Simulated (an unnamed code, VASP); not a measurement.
# Te2Mo: VASP beside the unnamed code, part 2 of 4

Aim: how closely do two programs agree when they are given the same cell, functional and k mesh?

VASP 6.6.1 and the unnamed code.

So far: The structure; the unnamed code: band structure, LDA, DFT+U.

### 3. VASP: band structure, LDA, DFT+U

Level of this step: LDA, DFT+U (Mo d 4.38 eV), no spin polarisation; plane waves and PAW (Te, Mo_sv) (VASP).

The same cell, functional (in two slightly different forms), mesh and smearing now go to VASP, with its own data sets and cutoff.

Lines of VASP's logs that name or quote its potential files are left out.

Contents of INCAR:

```
SYSTEM = Te2Mo
PREC = Accurate
ENCUT = 350
EDIFF = 1E-06
NELM = 100
ISMEAR = 0
SIGMA = 0.03
LREAL = .FALSE.
ALGO = Normal
GGA = CA
NBANDS = 42
LDAU = .TRUE.
LDAUTYPE = 2
LDAUL = -1 2
LDAUU = 0 4.38
LDAUJ = 0 0
LDAUPRINT = 1
LASPH = .TRUE.
LMAXMIX = 4
LORBIT = 11
LWAVE = .FALSE.
LCHARG = .FALSE.
KPAR = 8
```

Contents of POSCAR:

```
Te2Mo
1.0
    3.5182000000      0.0000000000      0.0000000000
   -1.7591000000      3.0468505756      0.0000000000
    0.0000000000      0.0000000000     13.9736000000
Te Mo
4 2
Direct
    0.6666666667      0.3333333333      0.3777982746
    0.3333333333      0.6666666667      0.8777982746
    0.6666666667      0.3333333333      0.1222017254
    0.3333333333      0.6666666667      0.6222017254
    0.6666666667      0.3333333333      0.7500000000
    0.3333333333      0.6666666667      0.2500000000
```

Contents of KPOINTS:

```
Automatic mesh
0
Gamma
8 8 2
0 0 0
```

Contents of KPOINTS_OPT:

```
Line mode
8
Line-mode
Reciprocal
  0.00000000   0.00000000   0.00000000 GAMMA
  0.50000000   0.00000000   0.00000000 M

  0.50000000   0.00000000   0.00000000 M
  0.33333333   0.33333333   0.00000000 K

  0.33333333   0.33333333   0.00000000 K
  0.00000000   0.00000000   0.00000000 GAMMA

  0.00000000   0.00000000   0.00000000 GAMMA
  0.00000000   0.00000000   0.50000000 A

  0.00000000   0.00000000   0.50000000 A
  0.50000000   0.00000000   0.50000000 L

  0.50000000   0.00000000   0.50000000 L
  0.33333333   0.33333333   0.50000000 H

  0.33333333   0.33333333   0.50000000 H
  0.00000000   0.00000000   0.50000000 A

  0.50000000   0.00000000   0.50000000 L
  0.50000000   0.00000000   0.00000000 M

  0.33333333   0.33333333   0.00000000 K
  0.33333333   0.33333333   0.50000000 H
```

PAW data sets: Te and Mo_sv (LDA family, release 64).

Run with:

```bash
$ mpirun -np 8 vasp_std
```

Numbers of over 12 decimals in the logs are rounded to 6 here.

The log of the run:

```text
[banner, memory and clock lines left out]
running    8 mpi-ranks, on    1 nodes
 distrk:  each k-point on    1 cores,    8 groups
 distr:  one band on    1 cores,    1 groups

 POSCAR found type information on POSCAR TeMo
 POSCAR found :  2 types and       6 ions
|                                                                             |
|           W    W    AA    RRRRR   N    N  II  N    N   GGGG   !!!           |
|           W    W   A  A   R    R  NN   N  II  NN   N  G    G  !!!           |
|           W    W  A    A  R    R  N N  N  II  N N  N  G       !!!           |
|           W WW W  AAAAAA  RRRRR   N  N N  II  N  N N  G  GGG   !            |
|           WW  WW  A    A  R   R   N   NN  II  N   NN  G    G                |
|           W    W  A    A  R    R  N    N  II  N    N   GGGG   !!!           |
|                                                                             |
|     For optimal performance we recommend to set                             |
|       NCORE = 2 up to number-of-cores-per-socket                            |
|     NCORE specifies how many cores store one orbital (NPAR=cpu/NCORE).      |
|     This setting can greatly improve the performance of VASP for DFT.       |
|     The default, NCORE=1 might be grossly inefficient on modern             |
|     multi-core architectures or massively parallel machines. Do your        |
|     Unfortunately you need to use the default for GW and RPA                |
|     calculations (for HF NCORE is supported but not extensively tested      |
|     yet).                                                                   |
|                                                                             |

 LDA part: xc-table for (Slater(with rela. corr.)+CA(PZ))
 , standard interpolation
 POSCAR, INCAR and KPOINTS ok, starting setup
 FFT: planning ... GRIDC
 FFT: planning ... GRID_SOFT
 FFT: planning ... GRID
 WAVECAR not read
 entering main loop
       N       E                     dE             d eps       ncg     rms          rms(c)
DAV:   1     0.317334346909E+03    0.31733E+03   -0.21880E+04  1976   0.816E+02
DAV:   2    -0.162190214663E+02   -0.33355E+03   -0.31853E+03  1978   0.247E+02
DAV:   3    -0.322036433086E+02   -0.15985E+02   -0.15714E+02  1942   0.480E+01
DAV:   4    -0.324900835106E+02   -0.28644E+00   -0.28620E+00  2000   0.656E+00
DAV:   5    -0.324976640461E+02   -0.75805E-02   -0.75801E-02  1974   0.103E+00    0.225E+01
DAV:   6    -0.313452835255E+02    0.11524E+01   -0.66985E+00  1792   0.146E+01    0.992E+00
DAV:   7    -0.309920025156E+02    0.35328E+00   -0.34878E+00  1724   0.104E+01    0.578E+00
DAV:   8    -0.307021575168E+02    0.28984E+00   -0.53889E-01  1830   0.414E+00    0.186E+00
DAV:   9    -0.307018089944E+02    0.34852E-03   -0.87980E-02  1924   0.111E+00    0.660E-01
DAV:  10    -0.306984523363E+02    0.33567E-02   -0.11857E-02  1844   0.610E-01    0.244E-01
DAV:  11    -0.306985185617E+02   -0.66225E-04   -0.10135E-03  2076   0.133E-01    0.164E-01
DAV:  12    -0.306985518592E+02   -0.33298E-04   -0.15550E-04  1896   0.589E-02    0.172E-01
DAV:  13    -0.306985092177E+02    0.42642E-04   -0.20658E-04  1796   0.743E-02    0.105E-02
DAV:  14    -0.306985105022E+02   -0.12845E-05   -0.64999E-06  1802   0.112E-02    0.951E-03
DAV:  15    -0.306985108680E+02   -0.36579E-06   -0.68996E-07   942   0.343E-03
   1 F= -.30698511E+02 E0= -.30698511E+02  d E =-.591360E-12
 Start KPOINTS_OPT (optional k-point list driver)
k-point batch [1-20\72]
       N       E                     dE             ncg
DAV:   1    -0.136515199881E+04   -0.24280E+05     2000
DAV:   2    -0.790890914760E+04   -0.65438E+04     1954
DAV:   3    -0.822866019485E+04   -0.31975E+03     2002
DAV:   4    -0.823458991497E+04   -0.59297E+01     1960
DAV:   5    -0.823475290166E+04   -0.16299E+00     2012
DAV:   6    -0.823475809349E+04   -0.51918E-02     1964
DAV:   7    -0.823475834232E+04   -0.24884E-03     2022
DAV:   8    -0.823475835486E+04   -0.12536E-04     1510
DAV:   9    -0.823475835553E+04   -0.67579E-06     1290
[...]
k-point batch [61-72\72]
       N       E                     dE             ncg
DAV:   1     0.569055969463E+04   -0.19483E+05     1200
DAV:   2     0.190078314062E+04   -0.37898E+04     1172
DAV:   3     0.171566778816E+04   -0.18512E+03     1160
DAV:   4     0.171244422292E+04   -0.32236E+01     1160
DAV:   5     0.171236305900E+04   -0.81164E-01     1086
DAV:   6     0.171235979532E+04   -0.32637E-02     1148
DAV:   7     0.171235964364E+04   -0.15168E-03     1090
DAV:   8     0.171235963630E+04   -0.73410E-05      970
DAV:   9     0.171235963594E+04   -0.35637E-06      642
```

From OUTCAR (step 3):

```text
ion  position               nearest neighbor table
   1  0.667  0.333  0.378-   6 2.70   6 2.70   6 2.70   3 3.57
   2  0.333  0.667  0.878-   5 2.70   5 2.70   5 2.70   4 3.57
   3  0.667  0.333  0.122-   6 2.70   6 2.70   6 2.70   1 3.57
   4  0.333  0.667  0.622-   5 2.70   5 2.70   5 2.70   2 3.57
   5  0.667  0.333  0.750-   2 2.70   4 2.70   2 2.70   4 2.70   2 2.70   4 2.70
   6  0.333  0.667  0.250-   1 2.70   3 2.70   1 2.70   3 2.70   1 2.70   3 2.70

  LATTYP: Found a hexagonal cell.
 ALAT       =     3.5182000000
 C/A-ratio  =     3.9718037633

 Subroutine GETGRP returns: Found 24 space group operations
 (whereof 12 operations were pure point group operations)

The static configuration has the point symmetry D_3d.
 The point group associated with its full space group is D_6h.

 Found     20 irreducible k-points:

   k-points           NKPTS =     20   k-points in BZ     NKDIM =     20   number of bands    NBANDS=     42

   dimension x,y,z NGX =    24 NGY =   24 NGZ =   90
   dimension x,y,z NGXF=    48 NGYF=   48 NGZF=  180

   ENCUT  =  350.0 eV  25.72 Ry    5.07 a.u.   5.37  5.37 21.32*2*pi/ulx,y,z

   NELECT =      52.0000    total number of electrons

 k-points in reciprocal lattice and weights: Automatic mesh
   0.00000000  0.00000000  0.00000000       0.008
   0.12500000  0.00000000  0.00000000       0.047
   0.25000000  0.00000000  0.00000000       0.047
   0.37500000  0.00000000  0.00000000       0.047
   0.50000000  0.00000000  0.00000000       0.023
   0.12500000  0.12500000  0.00000000       0.047
   0.25000000  0.12500000  0.00000000       0.094
   0.37500000  0.12500000  0.00000000       0.094
   0.25000000  0.25000000  0.00000000       0.047
[...]
0.25000000  0.25000000  0.50000000       0.047
   0.37500000  0.25000000  0.50000000       0.047

atom =   5  type =  2  l = 2

 onsite density matrix

spin component  1

  0.3902 -0.0000  0.0000  0.0000  0.0000
 -0.0000  0.4077  0.0000  0.0000  0.0000
  0.0000  0.0000  0.3897 -0.0000  0.0000
  0.0000  0.0000 -0.0000  0.4077 -0.0000
  0.0000  0.0000  0.0000 -0.0000  0.3902

spin component  2

 occupancies and eigenvectors

  o =  0.3897  v =  0.0000  0.0000 -1.0000 -0.0000  0.0000  0.0000  0.0000  0.0000  0.0000  0.0000      0.0000  0.0000  0.0000  0.0000  0.0000  0.0000  0.0000  0.0000  0.0000  0.0000
  o =  0.3897  v =  0.0000  0.0000  0.0000  0.0000  0.0000  0.0000  0.0000 -1.0000 -0.0000  0.0000      0.0000  0.0000  0.0000  0.0000  0.0000  0.0000  0.0000  0.0000  0.0000  0.0000
  o =  0.3902  v =  0.0000  0.0000  0.0000  0.0000  0.0000  0.0000 -0.0000  0.0000 -0.0000  1.0000      0.0000  0.0000  0.0000  0.0000  0.0000  0.0000  0.0000  0.0000  0.0000  0.0000
  o =  0.3902  v =  0.0000 -0.0000  0.0000 -0.0000  1.0000  0.0000  0.0000  0.0000  0.0000  0.0000      0.0000  0.0000  0.0000  0.0000  0.0000  0.0000  0.0000  0.0000  0.0000  0.0000
  o =  0.3902  v =  0.0000  0.0000  0.0000  0.0000  0.0000  1.0000  0.0000  0.0000  0.0000  0.0000      0.0000  0.0000  0.0000  0.0000  0.0000  0.0000  0.0000  0.0000  0.0000  0.0000
  o =  0.3902  v =  1.0000  0.0000  0.0000  0.0000  0.0000  0.0000  0.0000  0.0000  0.0000  0.0000      0.0000  0.0000  0.0000  0.0000  0.0000  0.0000  0.0000  0.0000  0.0000  0.0000
  o =  0.4077  v =  0.0000 -0.0000  0.0000  1.0000  0.0000  0.0000  0.0000  0.0000  0.0000  0.0000      0.0000  0.0000  0.0000  0.0000  0.0000  0.0000  0.0000  0.0000  0.0000  0.0000
  o =  0.4077  v =  0.0000  0.0000  0.0000  0.0000  0.0000  0.0000 -0.0000  0.0000  1.0000  0.0000      0.0000  0.0000  0.0000  0.0000  0.0000  0.0000  0.0000  0.0000  0.0000  0.0000
  o =  0.4077  v =  0.0000  0.0000  0.0000  0.0000  0.0000  0.0000  1.0000  0.0000  0.0000  0.0000      0.0000  0.0000  0.0000  0.0000  0.0000  0.0000  0.0000  0.0000  0.0000  0.0000
  o =  0.4077  v =  0.0000  1.0000  0.0000  0.0000  0.0000  0.0000  0.0000  0.0000  0.0000  0.0000      0.0000  0.0000  0.0000  0.0000  0.0000  0.0000  0.0000  0.0000  0.0000  0.0000

atom =   6  type =  2  l = 2

 onsite density matrix

spin component  1

  0.3902 -0.0000  0.0000  0.0000  0.0000
 -0.0000  0.4077 -0.0000 -0.0000  0.0000
  0.0000 -0.0000  0.3897  0.0000  0.0000
  0.0000 -0.0000  0.0000  0.4077  0.0000
  0.0000  0.0000  0.0000  0.0000  0.3902

spin component  2

 occupancies and eigenvectors

  o =  0.3897  v =  0.0000  0.0000 -1.0000 -0.0000  0.0000  0.0000  0.0000  0.0000  0.0000  0.0000      0.0000  0.0000  0.0000  0.0000  0.0000  0.0000  0.0000  0.0000  0.0000  0.0000
  o =  0.3897  v =  0.0000  0.0000  0.0000  0.0000  0.0000  0.0000  0.0000 -1.0000 -0.0000  0.0000      0.0000  0.0000  0.0000  0.0000  0.0000  0.0000  0.0000  0.0000  0.0000  0.0000
  o =  0.3902  v =  0.0000  0.0000  0.0000  0.0000  0.0000  0.0000 -0.0000  0.0000 -0.0000  1.0000      0.0000  0.0000  0.0000  0.0000  0.0000  0.0000  0.0000  0.0000  0.0000  0.0000
  o =  0.3902  v =  0.0000 -0.0000  0.0000 -0.0000  1.0000  0.0000  0.0000  0.0000  0.0000  0.0000      0.0000  0.0000  0.0000  0.0000  0.0000  0.0000  0.0000  0.0000  0.0000  0.0000
  o =  0.3902  v =  0.0000  0.0000  0.0000  0.0000  0.0000  1.0000  0.0000  0.0000  0.0000  0.0000      0.0000  0.0000  0.0000  0.0000  0.0000  0.0000  0.0000  0.0000  0.0000  0.0000
  o =  0.3902  v =  1.0000  0.0000  0.0000  0.0000  0.0000  0.0000  0.0000  0.0000  0.0000  0.0000      0.0000  0.0000  0.0000  0.0000  0.0000  0.0000  0.0000  0.0000  0.0000  0.0000
  o =  0.4077  v =  0.0000 -0.0000  0.0000 -1.0000  0.0000  0.0000  0.0000  0.0000  0.0000  0.0000      0.0000  0.0000  0.0000  0.0000  0.0000  0.0000  0.0000  0.0000  0.0000  0.0000
  o =  0.4077  v =  0.0000  0.0000  0.0000  0.0000  0.0000  0.0000 -0.0000  0.0000 -1.0000  0.0000      0.0000  0.0000  0.0000  0.0000  0.0000  0.0000  0.0000  0.0000  0.0000  0.0000
  o =  0.4077  v =  0.0000  0.0000  0.0000  0.0000  0.0000  0.0000 -1.0000 -0.0000  0.0000 -0.0000      0.0000  0.0000  0.0000  0.0000  0.0000  0.0000  0.0000  0.0000  0.0000  0.0000
  o =  0.4077  v =  0.0000 -1.0000 -0.0000  0.0000 -0.0000  0.0000  0.0000  0.0000  0.0000  0.0000      0.0000  0.0000  0.0000  0.0000  0.0000  0.0000  0.0000  0.0000  0.0000  0.0000

 average (electrostatic) potential at core
       1 -86.8928       2 -86.8928       3 -86.8928       4 -86.8928       5 -73.9066
       6 -73.9066

 E-fermi :   8.2970

 k-point     1 :       0.0000    0.0000    0.0000
  band No.  band energies     occupation
    ...
     22       7.0230      2.00000
     23       7.0230      2.00000
     24       7.1047      2.00000
     25       7.7357      2.00000
     26       8.1654      2.00000
     27      10.9704      0.00000
     28      10.9704      0.00000
     29      11.0883      0.00000
     30      11.0883      0.00000
     31      11.2348      0.00000
    ...

 k-point     2 :       0.1250    0.0000    0.0000
  band No.  band energies     occupation
    ...
     22       6.7516      2.00000
     23       6.9437      2.00000
     24       7.1508      2.00000
     25       7.9157      2.00000
     26       7.9530      2.00000
     27      10.3576      0.00000
     28      10.3914      0.00000
     29      10.4165      0.00000
     30      10.5145      0.00000
     31      10.7626      0.00000
    ...

 k-point     3 :       0.2500    0.0000    0.0000
  band No.  band energies     occupation
    ...
     22       6.8058      2.00000
     23       6.8807      2.00000
     24       7.0431      2.00000
     25       7.2187      2.00000
     26       7.2764      2.00000
     27       9.3026      0.00000
     28       9.9164      0.00000
     29       9.9821      0.00000
     30      10.0165      0.00000
     31      10.2704      0.00000
    ...

 k-point     4 :       0.3750    0.0000    0.0000
  band No.  band energies     occupation
    ...
     22       6.6292      2.00000
     23       6.7918      2.00000
     24       7.0418      2.00000
     25       7.2501      2.00000
     26       7.4304      2.00000
     27       9.3411      0.00000
     28       9.4954      0.00000
     29       9.6551      0.00000
     30       9.8569      0.00000
     31      10.4237      0.00000
    ...

 k-point     5 :       0.5000    0.0000    0.0000
  band No.  band energies     occupation
    ...
     22       6.3044      2.00000
     23       7.0433      2.00000
     24       7.1294      2.00000
     25       7.4182      2.00000
     26       7.6861      2.00000
     27       9.3837      0.00000
     28       9.4348      0.00000
     29       9.6007      0.00000
     30       9.8946      0.00000
     31      10.6975      0.00000
    ...

 k-point     6 :       0.1250    0.1250    0.0000
  band No.  band energies     occupation
    ...
     22       6.5793      2.00000
     23       7.0077      2.00000
     24       7.1724      2.00000
     25       7.4752      2.00000
     26       7.7149      2.00000
     27       9.4147      0.00000
     28       9.8058      0.00000
     29      10.0438      0.00000
     30      10.0457      0.00000
     31      10.3024      0.00000
    ...

  Total       -1.0809910     -1.0809910      0.5877273      0.0000000      0.0000000      0.0000000
  in kB      -11.5625249    -11.5625249      6.2864639      0.0000000      0.0000000      0.0000000
  external PRESSURE =      -5.6128619 kB  Pullay stress =       0.0000000 kB

  energy-cutoff  :      350.00
  volume of cell :      149.79
      direct lattice vectors                 reciprocal lattice vectors
     3.518200000  0.000000000  0.000000000     0.284236257  0.164103880  0.000000000
    -1.759100000  3.046850576  0.000000000     0.000000000  0.328207759  0.000000000
     0.000000000  0.000000000 13.973600000     0.000000000  0.000000000  0.071563520

 POSITION                                       TOTAL-FORCE (eV/Angst)
 -----------------------------------------------------------------------------------
      1.75910      1.01562      5.27920         0.000000      0.000000      0.229138
     -0.00000      2.03123     12.26600         0.000000     -0.000000      0.229138
      1.75910      1.01562      1.70760         0.000000      0.000000     -0.229138
     -0.00000      2.03123      8.69440         0.000000     -0.000000     -0.229138
      1.75910      1.01562     10.48020         0.000000     -0.000000      0.000000
     -0.00000      2.03123      3.49340        -0.000000      0.000000      0.000000
 -----------------------------------------------------------------------------------
    total drift:                               -0.000000      0.000000     -0.000000

  FREE ENERGIE OF THE ION-ELECTRON SYSTEM (eV)
  ---------------------------------------------------
  free  energy   TOTEN  =       -30.6985108680 eV

  energy  without entropy=      -30.6985108680  energy(sigma->0) =      -30.69851087

 total charge
# of ion       s       p       d       tot
------------------------------------------
    1        1.391   1.999   0.070   3.459
    2        1.391   1.999   0.070   3.459
    3        1.391   1.999   0.070   3.459
    4        1.391   1.999   0.070   3.459
    5        2.271   6.158   3.922  12.352
    6        2.271   6.158   3.922  12.352
--------------------------------------------------
tot         10.105  20.313   8.123  38.541
```

The run ends at a pressure of -0.56 GPa, with forces up to 0.23 eV/Å.

### 4. Differences

Known differences besides the PAW data sets themselves: U acts on the PAW sphere in VASP and on atomic orbitals in the unnamed code, so only states and trends compare; the two LDA forms differ slightly; the data sets hold 92 valence electrons in the unnamed code (default PAW (the set named soft_2) files) and 52 in VASP; the cutoff is 420 eV in the unnamed code and 350 eV in VASP; the unnamed code makes its cores anew for this functional, VASP keeps those of its LDA data sets. Total energies have different zeros and are not compared.

Both answers:

```csv
quantity,unnamed code,VASP,difference
pressure (GPa),-2.59,-0.56,-2.03
gap over the path points (eV),0.744,0.670,+0.074
```

Forces (eV/Å; atoms numbered as in POSCAR):

```csv
atom,"unnamed code x, y, z","VASP x, y, z"
Te1,"0.000, 0.000, -0.140","0.000, 0.000, 0.229"
Te2,"0.000, 0.000, -0.140","0.000, 0.000, 0.229"
Te3,"0.000, 0.000, 0.140","0.000, 0.000, -0.229"
Te4,"0.000, 0.000, 0.140","0.000, 0.000, -0.229"
Mo5,"0.000, 0.000, 0.000","0.000, 0.000, 0.000"
Mo6,"0.000, 0.000, 0.000","0.000, 0.000, 0.000"
```

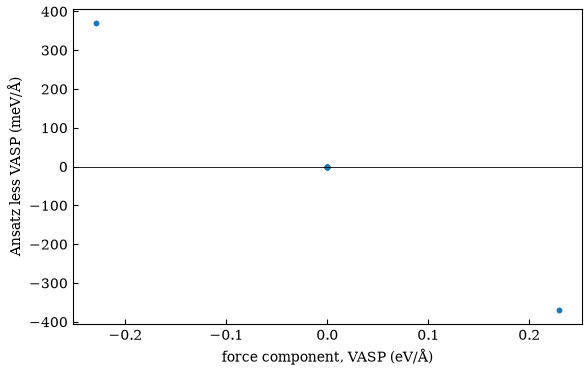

Difference of the force components against their size.

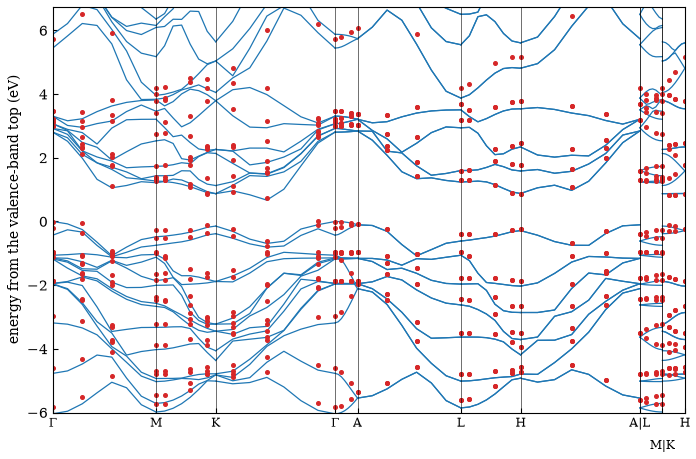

Bands from VASP (lines) and levels from the unnamed code (dots). Dots without a line are higher empty bands that the VASP plot leaves out.

Levels at points of the path, from each program's valence-band top (eV; 4 filled, then empty):

```
k (reciprocal lattice)                                 unnamed                                    VASP
     0.000 0.000 0.000  -0.95 -0.95 -0.20 -0.03 3.00 3.00 3.12   -1.14 -1.06 -0.43 0.00 2.81 2.81 2.92
     0.143 0.000 0.000  -1.08 -1.05 -0.35 -0.04 2.12 2.30 2.34  -1.27 -1.01 -0.33 -0.25 1.99 2.11 2.21
     0.286 0.000 0.000  -1.08 -1.07 -0.99 -0.92 1.11 1.76 1.76  -1.22 -1.12 -1.11 -1.07 1.06 1.63 1.70
     0.500 0.000 0.000  -0.98 -0.97 -0.52 -0.26 1.26 1.32 1.41  -1.12 -1.04 -0.75 -0.48 1.22 1.27 1.44
     0.476 0.048 0.000  -1.14 -1.08 -0.52 -0.27 1.30 1.30 1.41  -1.32 -1.18 -0.71 -0.46 1.25 1.26 1.44
     0.405 0.190 0.000  -1.80 -1.50 -0.50 -0.26 1.08 1.17 1.77  -1.97 -1.70 -0.58 -0.34 1.09 1.20 1.59
     0.357 0.286 0.000  -1.75 -1.63 -0.36 -0.12 0.88 0.91 1.36  -1.93 -1.82 -0.42 -0.18 0.91 0.94 1.17
     0.286 0.286 0.000  -1.73 -1.51 -0.47 -0.25 0.94 1.12 1.43  -1.90 -1.71 -0.53 -0.31 0.96 1.13 1.25
     0.190 0.190 0.000  -1.03 -0.95 -0.77 -0.62 0.74 1.53 1.54  -1.26 -1.13 -0.81 -0.69 0.67 1.42 1.49
     0.048 0.048 0.000   -1.09 -0.95 -0.13 0.00 2.66 2.71 2.82  -1.15 -1.04 -0.23 -0.10 2.46 2.52 2.68
```

The forces differ by 174 meV/Å r.m.s., which is 161.3 % of the r.m.s. force of 0.11 eV/Å (both taken over all components). Among the levels compared (up to four filled and three empty ones at each point), filled levels agree within 235 meV and empty ones within 203 meV.

(Part 2 of 4 ends here.)

[Lines on the potential files, build, host, timing and source positions are cut from VASP's logs without a mark.]

[Logs are printed without paths, hosts, clocks, repeated set-up lines and the standing remarks that a program may print on its own settings, such as how far it seeks lower states.]

[Hosts, paths, dates, database ids (printed as entryN), source tags and the programs' standing remarks are cut or masked in the printed files.]
